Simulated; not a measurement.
# Geometry relaxation, with input and output: SiHOF

The run: geometry relaxation of SiHOF. Method and program: RKS PBE-D4/def2-SVP.

Figures and captions count atoms from 1; the log counts them from 0 in places.

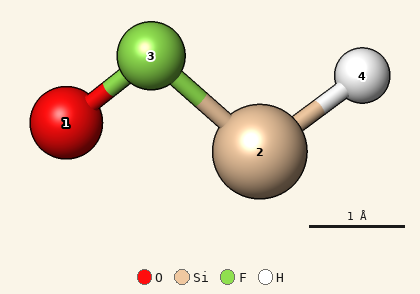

**Figure 1.** The starting structure (ball-and-stick view, seen at a tilt; atoms are numbered from 1 in the order of the input).

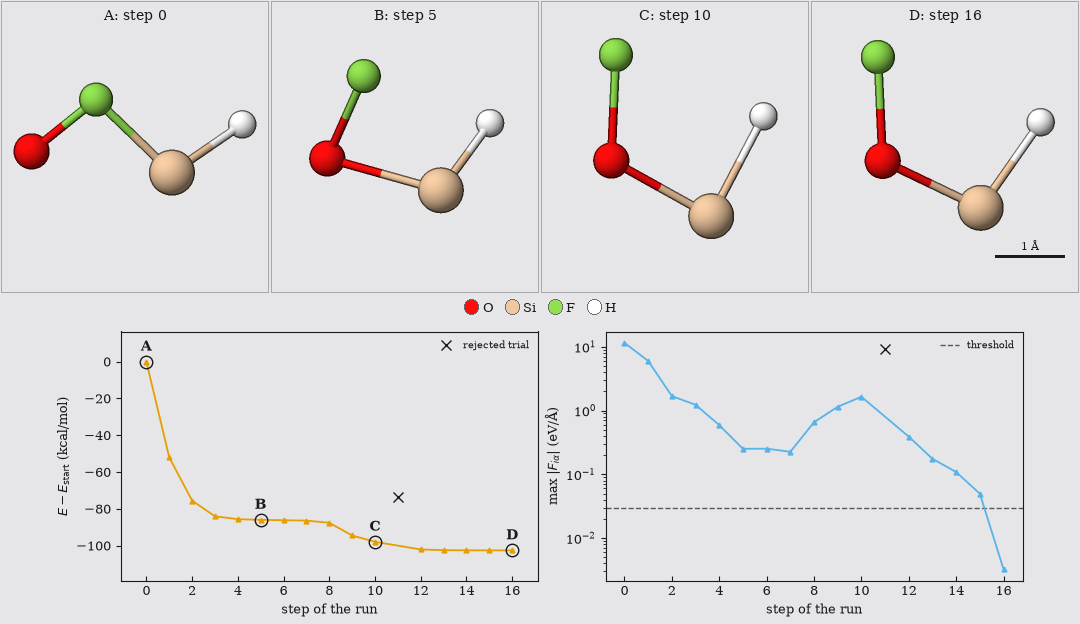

**Figure 2.** Frames of the relaxation (ball-and-stick view, seen at a tilt) above the curves, on which the letters mark them (the first geometry is step 0 here and step 1 in the log).

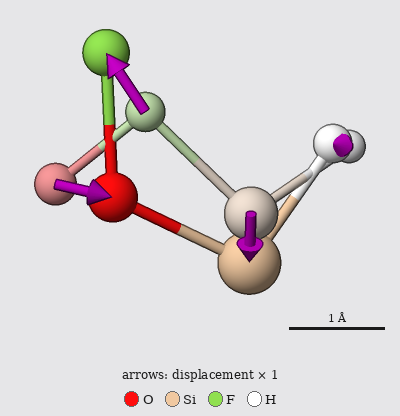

**Figure 3.** Start (faint) and end (solid) with the displacements as pink arrows, at true length (ball-and-stick view, seen at a tilt). The two geometries are laid on each other by the best rigid fit. Over 16 geometry steps the energy falls by 102.5 kcal/mol. Largest force component: 12 eV/Å at the start, 0.0032 eV/Å at the end. The line search rejected the trial step at point 11 (counted from 0) and went back. The largest move after the best rigid fit is that of F3, 0.75 Å. Largest moves by element: F 0.75 Å, O 0.64 Å, Si 0.63 Å, H 0.30 Å. Distances before and after: Si2–F3 1.575 → 2.748 Å, O1–Si2 2.082 → 1.666 Å, O1–F3 1.260 → 1.530 Å, Si2–H4 1.470 → 1.541 Å. Bonds break: Si2–F3 (1.58 → 2.75 Å). (Atoms are counted from 1 in the order of the input.)

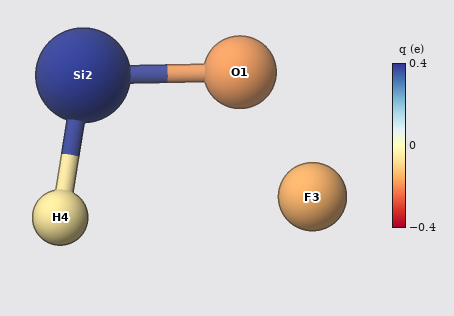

**Figure 4.** Mulliken charges, as the colour of each atom (ball-and-stick view, seen on its broad side; atoms are numbered from 1 in the order of the input). By element: O −0.18, Si +0.38, F −0.15 and H −0.05 e.

These pictures come from the run below.

## Input file
```yaml
crystal:
  periodic: [false, false, false]
  atoms:
    - {symbol: O, position_ang: [-1.025480, -1.541756, -0.878555]}
    - {symbol: Si, position_ang: [0.051543, -0.029203, 0.062956]}
    - {symbol: F, position_ang: [-1.290096, -0.321603, -0.708834]}
    - {symbol: H, position_ang: [0.599707, 1.196544, -0.536465]}
basis:
  gaussian: {orbitals: def2-SVP}
hamiltonian: {xc: pbe, dispersion: d4}
relax: {f_tol: 0.03, max_steps: 250}
```

Run as:
```bash
dft run in.yaml --threads 2 --pin off --events-out ev --progress --plain --max-ram 4352MiB
```

## Output
```
Functional definition: PBE
  name "PBE"
  cite "Perdew, Burke & Ernzerhof, Phys. Rev. Lett. 77, 3865 (1996) doi:10.1103/PhysRevLett.77.3865"
  parent pbe
  parameter kappa = 0.804
  parameter beta = 0.06672455060314922
  exchange = pbe_x(kappa = kappa, mu = beta*pi^2/3)
  correlation = pbe_c(beta = beta)
545 factors; their error is unknown
mean field evaluation 1: about -12631.3937 eV, gradient 4.0e1 eV
mean field evaluation 2: about -12565.8423 eV, gradient 1.5e2 eV
mean field evaluation 4: about -12634.1480 eV, gradient 1.5e1 eV
mean field evaluation 8: about -12634.5979 eV, gradient 1.6e-1 eV
mean field evaluation 16: about -12634.5518 eV, gradient 3.2e-5 eV
mean field -12634.55180524 eV, -464.3112148357 hartree, gradient 3.2e-5 eV, S^2 0.000000; 0 other end points of the search recorded, 0 dependent functions left out
the calculation of the forces begins
reference -12634.55182973 eV, -464.3112157356 hartree; 16, 16 occupied and 35, 35 virtual orbitals, 545 factors
relax step   1: F+E_penalty+E_count = -12634.60465172 eV  Δ(F+E_penalty+E_count) = +0.000e0 eV  max|allowed force component| = 1.154e1 eV/Å  Δτ_max = 0.0000 Å  (25 SCF iters, accepted)
these checks for a lower state are left out or cut short: starts, cluster_reference, orbital_swaps, neighbouring_geometries, increment
545 factors; their error is unknown
mean field -12636.80721207 eV, -464.3940995079 hartree, gradient 2.4e-5 eV, S^2 0.000000; 0 other end points of the search recorded, 0 dependent functions left out
[... from here on the field's lines of each further geometry are left out, up to the last ...]
relax step   2: F+E_penalty+E_count = -12636.86052569 eV  Δ(F+E_penalty+E_count) = -2.256e0 eV  max|allowed force component| = 5.999e0 eV/Å  Δτ_max = 0.1964 Å  (33 SCF iters, accepted)
relax step   3: F+E_penalty+E_count = -12637.87826525 eV  Δ(F+E_penalty+E_count) = -1.018e0 eV  max|allowed force component| = 1.686e0 eV/Å  Δτ_max = 0.1524 Å  (32 SCF iters, accepted)
relax step   4: F+E_penalty+E_count = -12638.24826770 eV  Δ(F+E_penalty+E_count) = -3.700e-1 eV  max|allowed force component| = 1.232e0 eV/Å  Δτ_max = 0.1943 Å  (42 SCF iters, accepted)
relax step   5: F+E_penalty+E_count = -12638.31547676 eV  Δ(F+E_penalty+E_count) = -6.721e-2 eV  max|allowed force component| = 5.906e-1 eV/Å  Δτ_max = 0.0600 Å  (36 SCF iters, accepted)
relax step   6: F+E_penalty+E_count = -12638.33210598 eV  Δ(F+E_penalty+E_count) = -1.663e-2 eV  max|allowed force component| = 2.514e-1 eV/Å  Δτ_max = 0.0488 Å  (30 SCF iters, accepted)
relax step   7: F+E_penalty+E_count = -12638.34006988 eV  Δ(F+E_penalty+E_count) = -7.964e-3 eV  max|allowed force component| = 2.524e-1 eV/Å  Δτ_max = 0.0400 Å  (29 SCF iters, accepted)
relax step   8: F+E_penalty+E_count = -12638.35018772 eV  Δ(F+E_penalty+E_count) = -1.012e-2 eV  max|allowed force component| = 2.257e-1 eV/Å  Δτ_max = 0.0403 Å  (30 SCF iters, accepted)
relax step   9: F+E_penalty+E_count = -12638.40088084 eV  Δ(F+E_penalty+E_count) = -5.069e-2 eV  max|allowed force component| = 6.555e-1 eV/Å  Δτ_max = 0.0997 Å  (35 SCF iters, accepted)
relax step  10: F+E_penalty+E_count = -12638.70020897 eV  Δ(F+E_penalty+E_count) = -2.993e-1 eV  max|allowed force component| = 1.146e0 eV/Å  Δτ_max = 0.1989 Å  (34 SCF iters, accepted)
relax step  11: F+E_penalty+E_count = -12638.84970718 eV  Δ(F+E_penalty+E_count) = -1.495e-1 eV  max|allowed force component| = 1.645e0 eV/Å  Δτ_max = 0.1955 Å  (34 SCF iters, accepted)
relax step  12: F+E_penalty+E_count = -12637.78393514 eV  Δ(F+E_penalty+E_count) = +1.066e0 eV  max|allowed force component| = 9.378e0 eV/Å  Δτ_max = 0.1978 Å  (33 SCF iters, rejected (line search))
relax step  13: F+E_penalty+E_count = -12639.02928144 eV  Δ(F+E_penalty+E_count) = -1.796e-1 eV  max|allowed force component| = 3.895e-1 eV/Å  Δτ_max = 0.0887 Å  (31 SCF iters, accepted)
relax step  14: F+E_penalty+E_count = -12639.04609080 eV  Δ(F+E_penalty+E_count) = -1.681e-2 eV  max|allowed force component| = 1.753e-1 eV/Å  Δτ_max = 0.0581 Å  (28 SCF iters, accepted)
relax step  15: F+E_penalty+E_count = -12639.05025190 eV  Δ(F+E_penalty+E_count) = -4.161e-3 eV  max|allowed force component| = 1.086e-1 eV/Å  Δτ_max = 0.0260 Å  (29 SCF iters, accepted)
relax step  16: F+E_penalty+E_count = -12639.05117305 eV  Δ(F+E_penalty+E_count) = -9.211e-4 eV  max|allowed force component| = 4.969e-2 eV/Å  Δτ_max = 0.0165 Å  (29 SCF iters, accepted)
the calculation of the forces begins
reference -12638.99889992 eV, -464.4746425509 hartree; 16, 16 occupied and 35, 35 virtual orbitals, 545 factors
relax step  17: F+E_penalty+E_count = -12639.05138454 eV  Δ(F+E_penalty+E_count) = -2.115e-4 eV  max|allowed force component| = 3.247e-3 eV/Å  Δτ_max = 0.0055 Å  (30 SCF iters, accepted)
545 factors; their error is unknown
mean field -12638.99887784 eV, -464.4746417393 hartree, gradient 2.1e-5 eV, S^2 0.000000; 1 other end points of the search recorded, 0 dependent functions left out
the calculation of the forces begins
reference -12638.99889992 eV, -464.4746425509 hartree; 16, 16 occupied and 35, 35 virtual orbitals, 545 factors
Total energy: -12639.05140663 eV, -464.4765721369 hartree
Atom 0 at    -0.810550    -1.108207    -0.446587 Å, force     0.003247    -0.000829     0.001763 eV/Å
Atom 1 at     0.589054    -0.371889     0.077797 Å, force    -0.000692    -0.002069     0.000443 eV/Å
Atom 2 at    -1.823749    -0.273994    -1.233526 Å, force    -0.001283     0.002219    -0.001211 eV/Å
Atom 3 at     0.380919     1.058072    -0.458582 Å, force    -0.001272     0.000679    -0.000995 eV/Å
Dipole moment:     0.420213     0.199091     0.163984 e Å
```

## Trajectory as extended XYZ (Å, eV, eV/Å), 17 frames, from step=1 to step=17
```
4
Properties=species:S:1:pos:R:3:forces:R:3 step=1 energy=-12634.60465
O    -1.0255   -1.5418   -0.8786    3.8538 -11.3259  -1.8030
Si    0.0515   -0.0292    0.0630    6.2558  -1.2309   6.1145
F    -1.2901   -0.3216   -0.7088  -10.2036  11.5418  -2.4404
H     0.5997    1.1965   -0.5365    0.0940   1.0150  -1.8711
4
Properties=species:S:1:pos:R:3:forces:R:3 step=2 energy=-12636.86053
O    -0.8925   -1.5219   -1.0076    2.4807  -2.0494  -0.1739
Si    0.0072   -0.0216    0.2541    3.6739  -0.5312   2.0436
F    -1.3779   -0.2465   -0.6208   -5.9992   2.9930  -1.6263
H     0.5989    1.0940   -0.6867   -0.1553  -0.4124  -0.2435
4
Properties=species:S:1:pos:R:3:forces:R:3 step=3 energy=-12637.87826
O    -0.7777   -1.4680   -0.9871    1.1312   1.0012   0.7619
Si    0.0524   -0.0740    0.2825    0.6476  -0.7856  -0.1736
F    -1.5181   -0.1908   -0.6422   -1.6858   0.2569  -0.5521
H     0.5791    1.0367   -0.7140   -0.0930  -0.4724  -0.0362
4
Properties=species:S:1:pos:R:3:forces:R:3 step=4 energy=-12638.24827
O    -0.6329   -1.3428   -0.9538   -0.4000   1.2322   0.6772
Si    0.0627   -0.1339    0.2961    0.1368  -0.2196  -0.5518
F    -1.6546   -0.1602   -0.6497    0.3926  -0.7654  -0.3602
H     0.5606    0.9408   -0.7535   -0.1294  -0.2472   0.2348
4
Properties=species:S:1:pos:R:3:forces:R:3 step=5 energy=-12638.31548
O    -0.6337   -1.3183   -0.9048   -0.2748   0.5906   0.2555
Si    0.1094   -0.1644    0.2742   -0.0201  -0.1629  -0.1446
F    -1.6745   -0.1583   -0.6971    0.3603  -0.3926  -0.1254
H     0.5346    0.9451   -0.7331   -0.0654  -0.0350   0.0144
4
Properties=species:S:1:pos:R:3:forces:R:3 step=6 energy=-12638.33211
O    -0.6346   -1.2980   -0.8765   -0.2514   0.0749  -0.0157
Si    0.1403   -0.1921    0.2768    0.1524   0.0802   0.0549
F    -1.6564   -0.1429   -0.7300    0.0656  -0.2010  -0.0894
H     0.4865    0.9370   -0.7312    0.0334   0.0459   0.0502
4
Properties=species:S:1:pos:R:3:forces:R:3 step=7 energy=-12638.34007
O    -0.6609   -1.3055   -0.8475   -0.0490   0.0453  -0.0798
Si    0.1745   -0.2044    0.2601    0.1667  -0.0268   0.2524
F    -1.6574   -0.1490   -0.7634   -0.1076  -0.0373  -0.0750
H     0.4795    0.9628   -0.7101   -0.0101   0.0187  -0.0977
4
Properties=species:S:1:pos:R:3:forces:R:3 step=8 energy=-12638.35019
O    -0.6761   -1.2938   -0.8275    0.0868  -0.0045  -0.0085
Si    0.2124   -0.2175    0.2635    0.1751  -0.0781   0.1816
F    -1.6636   -0.1544   -0.7961   -0.2257   0.0825  -0.1012
H     0.4629    0.9697   -0.7009   -0.0362   0.0001  -0.0719
4
Properties=species:S:1:pos:R:3:forces:R:3 step=9 energy=-12638.40088
O    -0.7135   -1.2860   -0.7609    0.4491   0.1675   0.3257
Si    0.3018   -0.2583    0.2463    0.3335  -0.3113   0.0291
F    -1.6680   -0.1510   -0.8785   -0.6555   0.2582  -0.3706
H     0.4153    0.9993   -0.6678   -0.1270  -0.1144   0.0158
4
Properties=species:S:1:pos:R:3:forces:R:3 step=10 energy=-12638.70021
O    -0.7735   -1.2459   -0.6250    0.7812   1.1461   0.8909
Si    0.4797   -0.3398    0.2103   -0.2280  -0.2775  -0.8767
F    -1.7060   -0.1575   -1.0469   -0.4855  -0.2061  -0.5520
H     0.3355    1.0472   -0.5992   -0.0678  -0.6626   0.5378
4
Properties=species:S:1:pos:R:3:forces:R:3 step=11 energy=-12638.84971
O    -0.7921   -1.1312   -0.4787    0.4501   0.6161   0.2619
Si    0.6402   -0.4238    0.1751   -1.6452   0.8787  -1.3759
F    -1.7593   -0.1785   -1.2338    0.5756  -0.5099   0.3613
H     0.2469    1.0376   -0.5234    0.6196  -0.9850   0.7528
4
Properties=species:S:1:pos:R:3:forces:R:3 step=12 energy=-12637.78393 accepted=F
O    -0.6730   -0.9771   -0.4441   -9.2147  -6.3074  -3.3884
Si    0.5175   -0.3737    0.0926    9.3782   3.2438   4.4972
F    -1.8386   -0.2440   -1.2115   -0.3590   0.5400  -0.4874
H     0.3298    0.8988   -0.4979    0.1954   2.5235  -0.6214
4
Properties=species:S:1:pos:R:3:forces:R:3 step=13 energy=-12639.02928
O    -0.8135   -1.1045   -0.4525    0.1690  -0.1848   0.1439
Si    0.6052   -0.3932    0.0995   -0.2227   0.3895  -0.2334
F    -1.7560   -0.2293   -1.2209   -0.1781   0.0700  -0.1155
H     0.2999    1.0310   -0.4870    0.2318  -0.2748   0.2050
4
Properties=species:S:1:pos:R:3:forces:R:3 step=14 energy=-12639.04609
O    -0.8153   -1.0993   -0.4531    0.1507  -0.1753   0.1318
Si    0.5982   -0.3805    0.0873   -0.1206   0.1588  -0.1108
F    -1.7995   -0.2638   -1.2271   -0.1133   0.1146  -0.0941
H     0.3523    1.0475   -0.4681    0.0832  -0.0981   0.0730
4
Properties=species:S:1:pos:R:3:forces:R:3 step=15 energy=-12639.05025
O    -0.8120   -1.1167   -0.4515    0.1086   0.1046   0.0530
Si    0.5859   -0.3699    0.0804   -0.0311  -0.0824  -0.0164
F    -1.8142   -0.2669   -1.2257   -0.0547  -0.0102  -0.0422
H     0.3759    1.0574   -0.4641   -0.0229  -0.0121   0.0057
4
Properties=species:S:1:pos:R:3:forces:R:3 step=16 energy=-12639.05117
O    -0.8132   -1.1073   -0.4418    0.0344   0.0228  -0.0161
Si    0.5921   -0.3727    0.0741   -0.0497  -0.0175   0.0044
F    -1.8230   -0.2747   -1.2373    0.0102  -0.0063   0.0245
H     0.3796    1.0587   -0.4559    0.0051   0.0010  -0.0128
4
Properties=species:S:1:pos:R:3:forces:R:3 step=17 energy=-12639.05139
O    -0.8105   -1.1082   -0.4466    0.0032  -0.0008   0.0018
Si    0.5891   -0.3719    0.0778   -0.0007  -0.0021   0.0004
F    -1.8237   -0.2740   -1.2335   -0.0013   0.0022  -0.0012
H     0.3809    1.0581   -0.4586   -0.0013   0.0007  -0.0010
```

## Key numbers

- outcome: converged
- total energy: −12639.0514 eV
- mean-field energy: −12638.9989 eV
- dispersion energy: −0.0525 eV
- SCF solution under orbital rotations: stable
- largest force (length of the vector) at the end: 0.004 eV/Å
- dipole moment: 2.37 D
- hardware: 2 threads of Arm Neoverse V2, 23 GiB of memory available, shared host
- wall time: 9.5 s (CPU time 17 s)
- peak memory: 0.12 GiB
